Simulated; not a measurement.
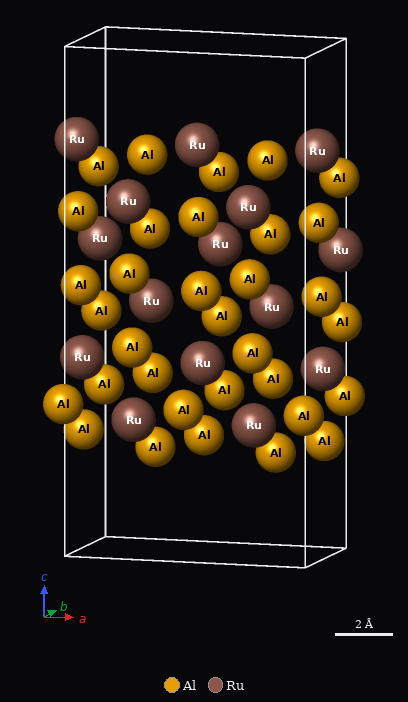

*The structure as given in the input (spheres-only view of the 2 × 1 repeat of the cell, with the vacuum cut short, seen slightly off an axis). An atom can appear more than once, as a periodic image.*

# Single-point calculation, with input and output: Al₂Ru

The run: single-point calculation of Al₂Ru (slab, 18 atoms in the cell). Method and program: DFT PBE, scalar-relativistic, plane waves, PAW, no spin polarisation.

The structure derives from a Materials Project entry. It belongs to a series of runs on one base structure; here: (1 1 2) slab cut from the bulk. Figures and captions count atoms from 1; the log counts them from 0 in places.

Input file:
```yaml
crystal:
  lattice:
    - [4.4543674356, 0.0, 0.0]
    - [0.0, 4.7869113598, 0.0]
    - [0.0, 0.0, 26.2003068376]
  atoms:
    - { symbol: Al, position: [0.5, 0.7502776404, 0.2862561895] }
    - { symbol: Al, position: [0.0, 0.4661941527, 0.3135376954] }
    - { symbol: Ru, position: [0.5, 0.2164717931, 0.337519385] }
    - { symbol: Al, position: [0.0, 0.9667494336, 0.3615010746] }
    - { symbol: Al, position: [0.5, 0.6826659459, 0.3887825805] }
    - { symbol: Ru, position: [0.0, 0.4329435863, 0.4127642701] }
    - { symbol: Al, position: [0.5, 0.1832212267, 0.4367459597] }
    - { symbol: Al, position: [0.0, 0.899137739, 0.4640274656] }
    - { symbol: Ru, position: [0.5, 0.6494153794, 0.4880091552] }
    - { symbol: Al, position: [0.0, 0.3996930199, 0.5119908448] }
    - { symbol: Al, position: [0.5, 0.1156095322, 0.5392723507] }
    - { symbol: Ru, position: [0.0, 0.8658871726, 0.5632540403] }
    - { symbol: Al, position: [0.5, 0.616164813, 0.5872357299] }
    - { symbol: Al, position: [0.0, 0.3320813253, 0.6145172358] }
    - { symbol: Ru, position: [0.5, 0.0823589657, 0.6384989254] }
    - { symbol: Al, position: [0.0, 0.8326366062, 0.662480615] }
    - { symbol: Al, position: [0.5, 0.5485531185, 0.6897621209] }
    - { symbol: Ru, position: [0.0, 0.2988307589, 0.7137438105] }
basis:
  ecutwfc: 420
kpoints:
  mp_grid: { grid: [8, 7, 1] }
hamiltonian:
  xc: pbe
scf:
  occupations: { method: gaussian, width: 0.1 }
output:
  forces: true
  stress: true
  eigenvalues: true
  write_density: true
  write_potential: true
  elf: true
  volumetric_format: npy
efield:
  axis: 3
  dipole_correction: true
  ramp_width: 0.04
```

Launched with:
```bash
dft run input.yaml --threads 2 --pin off --max-ram 5120MiB --backend cpu --events-out ev --progress --plain --runs-dir out
```

What the program printed:
```
Engine: dft, x86_64-unknown-linux-gnu
Pseudopotentials: kind: paw
Pseudopotential: Al, paw, valence charge 3, recommended cutoff 420 eV (normal), Al.paw
Pseudopotential: Ru, paw, valence charge 16, recommended cutoff 420 eV (normal), Ru.paw
Functional definition: PBE
  parameter kappa = 0.804
  parameter beta = 0.06672455060314922
  exchange = pbe_x(kappa = kappa, mu = beta*pi^2/3)
  correlation = pbe_c(beta = beta)
Crystal: 18 atoms, lattice volume = 558.660 Å³
Basis set: ecut = 420 eV, 10855 PW (Γ), exchange–correlation on 60×64×360 points (8 copies of the dense FFT grid, shifted against one another)
Bands: 84, of which v1, the nominal top of the filled ones, is band 66 counted from 1 (65 counted from 0)
Symmetry: 2 space group operations
Space group: Pm (ITA 6), of the structure as read, at distance tolerance 8.2e-5 Å
k-points: 20 of 56 (time reversal used)
Non-local potential: Al, projectors of the file, l = 0: 2, l = 1: 2, l = 2: 1
Non-local potential: Ru, projectors of the file, l = 0: 3, l = 1: 2, l = 2: 2, l = 3: 1
PAW form: soft (Blöchl's): semilocal exchange-correlation on the pseudo side does not see the compensation charge
PAW one-centre angular grid: Al, 110 points (default); XC on 64 Gauss nodes
PAW one-centre angular grid: Ru, 590 points (default); XC on 64 Gauss nodes
Initial density: superposition of atomic densities (neutral atoms: chi_scale 0, normalization atom), corrected by the library's trained network
Initial wavefunctions: pseudopotential atomic-orbital guess
Functional: x = pbe(κ = 0.804, μ = 0.2195149727645171), c = pbe(β = 0.06672455060314922)
SCF iter   1: F=—  HF=-41727.701788 eV  |F-HF|=—  |Δ(HF+E_count)|=         —  Δρ=4.43e-3  dr2=2.59e-1  ethr=1.77e-3  p=-0.001 e·Å  D=-3.46e-4 V/Å  ΔV_dip=0.01 eV  dr2_dipole=1.20e-1  V_vac-E_F(+/−)=4.24/4.23 eV  ⟨swp⟩=8.8  Hψ=8449  notcnv=0  defer=16
efield: sawtooth ramp at fractional position 0.9800 (placed from the atoms, in the widest stretch of the axis that holds none; the zero of the levels goes with the place), width 0.0400; the density the first Hamiltonian is built on has a dipole p = -0.001 e·Å; the dipole correction subtracts the counter field D = -3.46e-4 V/Å, which shifts the + side's vacuum level by +0.01 eV against the − side's; the planar-averaged density in the ramp window peaks in size at 2.9e-5 e/Å³
preconditioner: auto → LDOS  [metal: Δε(μ)=0.026 eV  Ē_g=5.659 eV  σ=0.100 eV  W_gap=0.15  n_scr=100 (ndim 8)  ℏωp=14.4 eV  f_vac=0.460  D(μ)=5.52/eV (n_scr^D=16)  β→1.0]
SCF iter   2: F=—  HF=-41727.709349 eV  |F-HF|=—  |Δ(HF+E_count)|=   7.56e-3  Δρ=4.22e-3  dr2=2.57e-1  ethr=1.96e-4  p=-0.019 e·Å  D=-6.07e-3 V/Å  ΔV_dip=0.16 eV  dr2_dipole=7.46e-2  V_vac-E_F(+/−)=4.10/3.94 eV  ⟨swp⟩=2.5  Hψ=2938  notcnv=0  defer=187
SCF iter   3: F=—  HF=-41727.692747 eV  |F-HF|=—  |Δ(HF+E_count)|=   1.66e-2  Δρ=2.31e-3  dr2=5.56e-2  ethr=1.95e-4  p=-0.012 e·Å  D=-3.76e-3 V/Å  ΔV_dip=0.10 eV  dr2_dipole=1.02e-4  V_vac-E_F(+/−)=4.13/4.03 eV  ⟨swp⟩=2.0  Hψ=2290  notcnv=0  defer=187
SCF iter   4: F=—  HF=-41727.686301 eV  |F-HF|=—  |Δ(HF+E_count)|=   6.45e-3  Δρ=3.84e-4  dr2=1.03e-3  ethr=4.21e-5  p=-0.011 e·Å  D=-3.57e-3 V/Å  ΔV_dip=0.09 eV  dr2_dipole=7.12e-6  V_vac-E_F(+/−)=4.12/4.02 eV  ⟨swp⟩=2.5  Hψ=2319  notcnv=0  defer=187
SCF iter   5: F=—  HF=-41727.686336 eV  |F-HF|=—  |Δ(HF+E_count)|=   3.49e-5  Δρ=2.16e-4  dr2=4.91e-4  ethr=7.80e-7  p=-0.011 e·Å  D=-3.43e-3 V/Å  ΔV_dip=0.09 eV  dr2_dipole=9.20e-6  V_vac-E_F(+/−)=4.10/4.01 eV  ⟨swp⟩=3.0  Hψ=2987  notcnv=0  defer=187
SCF iter   6: F=—  HF=-41727.686342 eV  |F-HF|=—  |Δ(HF+E_count)|=   5.79e-6  Δρ=1.01e-4  dr2=1.10e-4  ethr=3.72e-7  p=-0.010 e·Å  D=-3.34e-3 V/Å  ΔV_dip=0.09 eV  dr2_dipole=9.57e-6  V_vac-E_F(+/−)=4.09/4.01 eV  ⟨swp⟩=2.0  Hψ=2113  notcnv=0  defer=187
SCF iter   7: F=—  HF=-41727.686340 eV  |F-HF|=—  |Δ(HF+E_count)|=   1.67e-6  Δρ=3.57e-5  dr2=1.17e-5  ethr=8.30e-8  p=-0.010 e·Å  D=-3.26e-3 V/Å  ΔV_dip=0.09 eV  dr2_dipole=1.42e-6  V_vac-E_F(+/−)=4.09/4.00 eV  ⟨swp⟩=2.0  Hψ=2087  notcnv=0  defer=187
SCF iter   8: F=—  HF=-41727.686111 eV  |F-HF|=—  |Δ(HF+E_count)|=   2.30e-4  Δρ=2.56e-5  dr2=7.41e-6  ethr=8.87e-9  p=-0.010 e·Å  D=-3.17e-3 V/Å  ΔV_dip=0.08 eV  dr2_dipole=1.24e-7  V_vac-E_F(+/−)=4.09/4.00 eV  ⟨swp⟩=2.5  Hψ=2907  notcnv=0  defer=71
SCF iter   9: F=—  HF=-41727.686111 eV  |F-HF|=—  |Δ(HF+E_count)|=   8.06e-7  Δρ=1.02e-5  dr2=1.56e-6  ethr=5.61e-9  p=-0.010 e·Å  D=-3.12e-3 V/Å  ΔV_dip=0.08 eV  dr2_dipole=1.74e-7  V_vac-E_F(+/−)=4.08/4.00 eV  ⟨swp⟩=2.0  Hψ=2109  notcnv=0  defer=71
SCF iter  10: F=—  HF=-41727.686112 eV  |F-HF|=—  |Δ(HF+E_count)|=   1.21e-7  Δρ=4.14e-6  dr2=1.78e-7  ethr=1.18e-9  p=-0.010 e·Å  D=-3.10e-3 V/Å  ΔV_dip=0.08 eV  dr2_dipole=5.98e-9  V_vac-E_F(+/−)=4.08/4.00 eV  ⟨swp⟩=2.0  Hψ=2164  notcnv=0  defer=71
SCF iter  11: F=-41727.686112 eV  HF=-41727.686112 eV  |F-HF|=1.75e-7  |Δ(HF+E_count)|=   2.17e-7  Δρ=1.93e-6  dr2=2.06e-8  ethr=7.58e-11  p=-0.010 e·Å  D=-3.09e-3 V/Å  ΔV_dip=0.08 eV  dr2_dipole=2.45e-10  V_vac-E_F(+/−)=4.08/4.00 eV  ⟨swp⟩=24.6  Hψ=14715  notcnv=0
SCF 1 converged in 11 iterations: F = -41727.686112 eV  dr2 = 2.06e-8
  greatest PAW one-centre occupation: 0.999 electrons in one spin orbital (limit 2), on the Ru atom at site 17 (counted from 0), in its partial waves of l = 0
```

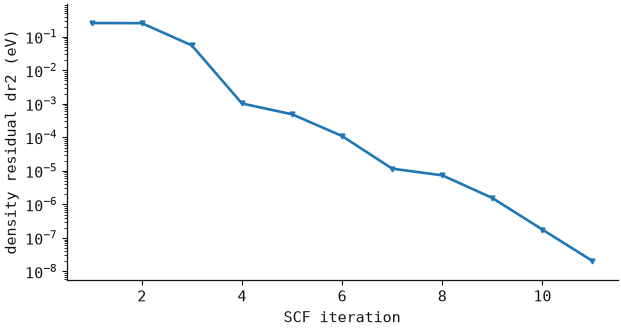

*Convergence of the self-consistent field: density residual dr2 against the SCF iteration.*

The residual falls at every step.

```
WARN: The output density's exchange-correlation potential varies sharply where the density is thin. Do not read a vacuum level from v_tot or v_xc, or from such a field of the output density. On a cell that repeats whose density bears no net charge and no dipole along the vacuum's axis use v_es (v_loc + v_h of the components); under efield.dipole_correction with no amplitude use v_es + v_field, which holds any external_charges[].barrier, or the levels of the report's work_function block, which leave it out; under a non-zero efield.amplitude the vacuum is tilted and has no level; on a cell that repeats and bears such a dipole with no correction it is tilted too, and efield.dipole_correction with no amplitude gives each side of its ramp a level where efield: is served; in a cell that repeats whose density bears a net charge (total_charge, or a fill off its count) it is curved and has none; of a slab under crystal.periodic whose density bears no net charge use v_es, which has a level on each side, short of where the two are joined; of another it falls or rises all the way out and has none; of a slab beside external_charges read slab_vacuum_level instead, which it has where they leave it neutral. The grid or the basis barely resolves most such structure, and the values can differ between equally converged runs; as a rule a tighter scf.convergence.dr2_threshold does not remove it. Where the density itself ripples (under the LDA too) a higher basis.ecutwfc lessens it. The files hold the spikes' plane waves up to the density's cutoff. Files: v_tot_of_output_density and the like, and their columns of v_z.tsv (output.write_potential); v_xc_of_output_density and the like, and their columns of v_comp_z.tsv (output.write_potential_components). Measured: with its Gaussian average of σ = 0.25 Å subtracted twice, the exchange-correlation potential is over 0.1 eV at 11 of the grid points where the equally averaged density (valence and model cores) is under 1e-3 e/Å³, and 0.170 eV at the most among them, at an averaged density of 1.9e-8 e/Å³. The input density's (outcome.potential() and, of a run that writes arrays, v_tot and v_xc) is over 0.1 eV, so measured, at 576 points of its own thin density, 0.199 eV at the most. See output.write_potential in the manual, Limitations
SCF converged after 11 iterations
Free energy (F): -41727.686112 eV
Harris-Foulkes:  -41727.686112 eV  (|F-HF|=1.75e-7)
Internal energy: -41727.653435 eV  (E = F + TS)
E sigma→0 (E₀):  -41727.669773 eV
Entropy (-TS):   -0.032677 eV (-1.815 meV/atom)
Fermi energy:    3.920930 eV
Dipole field:    D = -0.003078 V/Å  (p = -0.009502 e·Å, saw-weighted, corrected)
Work function:   Φ+ = 4.0832 eV   Φ− = 4.0025 eV
Levels:          The Fermi level and band energies are counted from a zero that moves with the ramp; work functions are not
--- Per-component energies (eV) ---
  E_band       = -2137.262458
  E_kinetic    = 3377.087574
  E_local      = -109873.425733  (includes V_loc(G=0)·N_el)
  E_nonlocal   = 2189.033054
  E_hartree    = 52668.564236
  E_xc         = -1622.323616
  E_vxc        = -1785.134576  (∫ρ·V_xc dr)
  E_paw        = -26378.636654  (= ΣΔE_a)
  E_vpaw       = -1382.103208  (= ΣTr[D̂ρ^β])
  E_aug_tail   = -0.001070  (compensation charges beyond the density's cutoff)
  E_efield     = 0.000015  (sawtooth field / dipole correction)
  E_vefield    = 0.163645  (∫n·V_field dr)
  E_ewald      = 37912.048761
  E_smearing   = -0.032677  (= −TS)
  E_closure    = 0.000000  (closes the sum)
  Σ components = -41727.686112   (vs F -41727.686112, Δ=0.00e0)
--- Forces (eV/Å), atoms counted from 1 ---
  atom   1  Al     0.00000000     0.24678876     0.70151592
  atom   2  Al     0.00000000    -0.79283151    -0.27987764
  atom   3  Ru     0.00000000    -0.20005337     0.50601136
  atom   4  Al     0.00000000     0.46642397    -0.49237846
  atom   5  Al     0.00000000     0.02500760    -0.10011883
  atom   6  Ru     0.00000000     0.11432287     0.06236372
  atom   7  Al     0.00000000     0.09875373    -0.28307503
  atom   8  Al     0.00000000    -0.04222706     0.07077966
  atom   9  Ru     0.00000000     0.00815182    -0.08193514
  atom  10  Al     0.00000000     0.03992628    -0.00330097
  atom  11  Al     0.00000000    -0.09214231     0.34001314
  atom  12  Ru     0.00000000    -0.04267064    -0.19559227
  atom  13  Al     0.00000000     0.14659907     0.09795164
  atom  14  Al     0.00000000    -0.27039188     0.65317839
  atom  15  Ru     0.00000000    -0.01034073    -0.39593225
  atom  16  Al     0.00000000     0.14957169     1.01342292
  atom  17  Al     0.00000000    -0.50636068     0.42004475
  atom  18  Ru     0.00000000     0.66146188    -2.03302065
  max |Σ_I F_I| component: 5.03e-5 eV/Å
--- Stress (GPa, compression-positive) ---
       -1.494922       0.000000       0.000000
        0.000000      -2.237031       0.673012
        0.000000       0.673013      -1.881875
  P = ⅓ Tr σ = -1.8713 GPa (-18.713 kbar)
--- Band table (eV; the first three rows and the last of 20) ---
  k-point 0: bands = ["-68.5016", "-68.4708", "-68.4256", "-68.1419", "-68.0568", "-67.5668", "-38.6052", "-38.5954", "-38.5410", "-38.5324", "-38.5057", "-38.4894", "-38.4511", "-38.4326", "-38.3744", "-38.2409", "-38.1817", "-38.0987", "-38.0926", "-38.0886", "-38.0852", "-37.6831", "-37.6413", "-37.5142", "-6.4298", "-5.6408", "-4.5364", "-3.2358", "-2.2292", "-1.6413", "-1.4327", "-1.1924", "-1.0198", "-0.8369", "-0.1099", "0.3509", "0.4051", "0.4178", "0.5320", "0.7534", "0.8429", "1.0449", "1.1399", "1.1566", "1.3233", "1.4591", "1.4927", "1.5076", "1.6705", "1.7909", "1.8066", "1.9125", "1.9796", "2.0751", "2.3584", "2.5902", "2.6243", "2.7506", "2.8171", "2.9215", "2.9842", "3.0711", "3.1918", "3.4031", "3.9153", "4.1725", "4.3614", "4.7685", "4.8286", "4.8302", "5.3158", "5.4873", "5.8898", "6.0006", "6.2640", "6.3225", "6.6441", "6.9231", "7.0028", "7.1357", "7.3589", "7.8374", "7.8787", "8.0918"]
  k-point 1: bands = ["-68.5016", "-68.4708", "-68.4256", "-68.1419", "-68.0568", "-67.5668", "-38.6052", "-38.5954", "-38.5410", "-38.5324", "-38.5057", "-38.4894", "-38.4513", "-38.4326", "-38.3745", "-38.2409", "-38.1818", "-38.0987", "-38.0927", "-38.0888", "-38.0852", "-37.6831", "-37.6413", "-37.5143", "-6.2894", "-5.5079", "-4.4216", "-3.1659", "-2.1911", "-2.0415", "-1.8231", "-1.4012", "-1.0173", "-0.5627", "-0.0821", "-0.0739", "0.3813", "0.4571", "0.4832", "0.7028", "0.7458", "1.0549", "1.0691", "1.2210", "1.2468", "1.4000", "1.5122", "1.7369", "1.7505", "1.8173", "1.8905", "1.9759", "2.0103", "2.1395", "2.3172", "2.5032", "2.7026", "2.7855", "2.8019", "2.8460", "2.8782", "3.2745", "3.3971", "3.5758", "3.8769", "4.2295", "4.3315", "4.6871", "4.8920", "4.9003", "5.1893", "5.5310", "5.8784", "5.9762", "6.2438", "6.4801", "6.6799", "6.9182", "7.1432", "7.2305", "7.4872", "7.7627", "8.0390", "8.1766"]
  k-point 2: bands = ["-68.5016", "-68.4708", "-68.4256", "-68.1419", "-68.0568", "-67.5668", "-38.6053", "-38.5954", "-38.5409", "-38.5324", "-38.5057", "-38.4894", "-38.4517", "-38.4327", "-38.3747", "-38.2409", "-38.1819", "-38.0987", "-38.0928", "-38.0891", "-38.0852", "-37.6830", "-37.6413", "-37.5145", "-5.8779", "-5.1248", "-4.1306", "-3.2134", "-2.8298", "-2.3955", "-2.1101", "-1.8291", "-1.0253", "-0.5199", "-0.4557", "0.0725", "0.1036", "0.4121", "0.4299", "0.6629", "0.7593", "0.8328", "0.9467", "1.2135", "1.4497", "1.4579", "1.6744", "1.7442", "1.8036", "1.9701", "2.0336", "2.0811", "2.1565", "2.2142", "2.4775", "2.5002", "2.6248", "2.7551", "2.8517", "2.8741", "3.1919", "3.3438", "3.3746", "3.4370", "3.6317", "4.3112", "4.3631", "4.4304", "4.6431", "5.0513", "5.1269", "5.6302", "5.7932", "6.1863", "6.3228", "6.7748", "6.8341", "7.0335", "7.1096", "7.3892", "7.4333", "7.5239", "7.7765", "7.7993"]
  k-point 19: bands = ["-68.5009", "-68.4712", "-68.4257", "-68.1419", "-68.0568", "-67.5668", "-38.6108", "-38.6070", "-38.5386", "-38.5336", "-38.5003", "-38.4881", "-38.4491", "-38.4345", "-38.3749", "-38.2422", "-38.1812", "-38.0998", "-38.0926", "-38.0888", "-38.0846", "-37.6826", "-37.6421", "-37.5145", "-3.5962", "-3.5937", "-3.1847", "-3.1088", "-2.7457", "-2.4774", "-1.9783", "-1.8986", "-1.7791", "-1.5149", "-1.2962", "-0.8305", "-0.4517", "-0.3977", "-0.0826", "0.2533", "0.7081", "0.7365", "1.2774", "1.2841", "1.4127", "1.4388", "1.5449", "1.5522", "1.6433", "1.6911", "1.7574", "1.7907", "1.9300", "1.9432", "2.1285", "2.1609", "2.3726", "2.4745", "2.6632", "2.7243", "2.7774", "2.9858", "3.0659", "3.2263", "3.2449", "3.2743", "3.5841", "3.8320", "4.2907", "4.5197", "4.6025", "4.7409", "4.9393", "5.1805", "5.7674", "6.1341", "7.1419", "7.2450", "7.4857", "7.6202", "8.0333", "8.5715", "8.7990", "8.9967"]
```

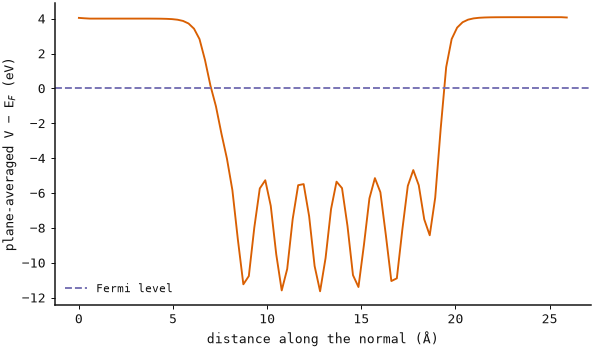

*Plane average of the electrostatic potential energy of an electron across the cell, from the Fermi level.*

The vacuum level lies 4.08 eV above the Fermi level on the upper side and 4.00 eV on the lower.

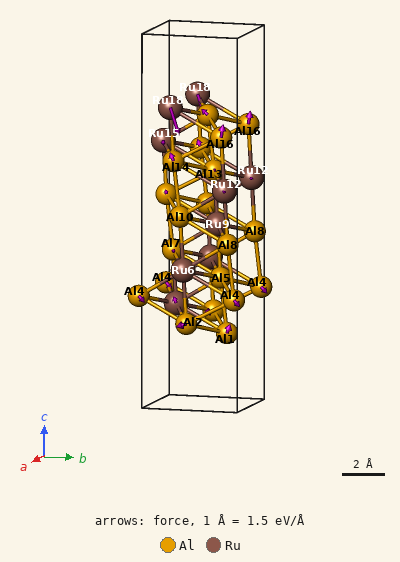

*Forces on the atoms as pink arrows (ball-and-stick view of the cell of the calculation, with the vacuum cut short, seen slightly off an axis; atoms are numbered from 1 in the order of the input); the smallest are left out.*

The largest act on Ru18 (2.14 eV/Å); Al16 (1.02 eV/Å); Al2 (0.84 eV/Å); Al1 (0.74 eV/Å), among others. The geometry is not a stationary point of this energy.

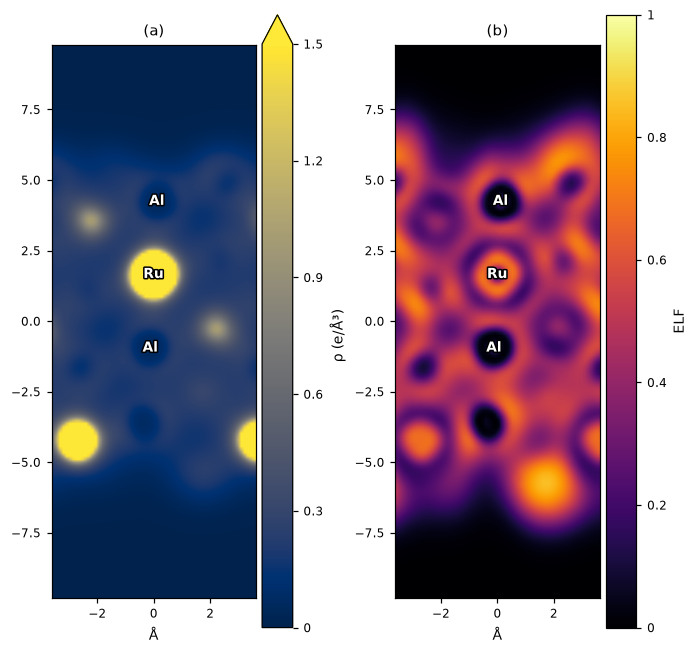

*(a) valence pseudo-density; (b) ELF on the (110) plane of the calculation cell, a cut from vacuum to vacuum.*

Atoms in the plane: Al and Ru. Al–Ru (2.60 Å): ρ at the midpoint is about 0.36 e/Å³; the ELF is about 0.40 at the midpoint (no localised pair between them). The density dies away to nearly zero in the vacuum. The strong features right at Ru lie inside the PAW spheres (semicore, d or f shells) and say nothing about bonding. The fields are those of the smooth PAW valence density.

Key numbers:

```tsv
quantity	value
outcome	converged
electrons treated	132
free energy	−41727.6861 eV
work function, top face	4.08 eV
work function, bottom face	4.00 eV
Fermi energy	3.921 eV
gap on the k-point mesh	none (metallic)
work function (upper face)	4.08 eV
largest force (length of the vector)	2.138 eV/Å
hardware	2 threads of Intel Xeon (Granite Rapids), 32 GiB of memory available, shared host
wall time	58 s (CPU time 1.9 min)
peak memory	1.3 GiB
```

Notes:

Warnings of the run: the exchange-correlation potential is rough where the density is thin.
